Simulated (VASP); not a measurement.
# Electron bands of CdTe

CdTe, cubic, space group F4̄3m (No. 216); a = 6.410 Å. These bands were computed with r²SCAN in VASP (a plane-wave cutoff of 300 eV and 6 × 6 × 6 k-points). Dots are the computed points. Zero is the top of the valence band.

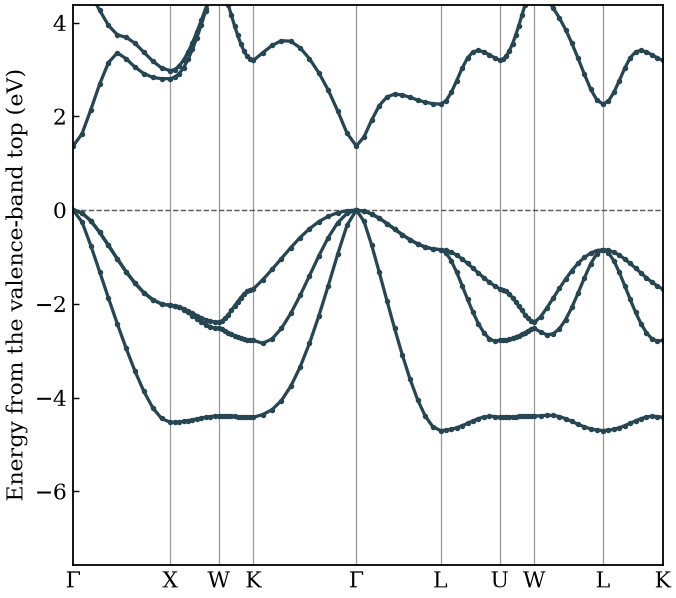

Both band edges lie at Γ on this path. The gap is 1.37 eV and direct on this path, to within 0.01 eV. The top valence bands (3 of them) reach down to −4.7 eV. The run leaves out spin–orbit coupling, which for Te splits and shifts bands noticeably.

| point | highest filled (eV) | lowest empty (eV) | difference (eV) |
| --- | --- | --- | --- |
| Γ | 0.00 | 1.37 | 1.37 |
| X | −2.03 | 2.80 | 4.84 |
| W | −2.40 | 4.78 | 7.17 |
| K | −1.68 | 3.19 | 4.88 |
| L | −0.84 | 2.26 | 3.10 |
| U | −1.68 | 3.19 | 4.88 |

Some of these levels lie outside the frame of the plot.

Measured cost: 70 s on 8 MPI ranks of AMD EPYC 7R43 (Zen 3), shared host (VASP, SCF and bands, r2SCAN, CdTe, 2 atoms, k-mesh 6×6×6, cutoff 300 eV).
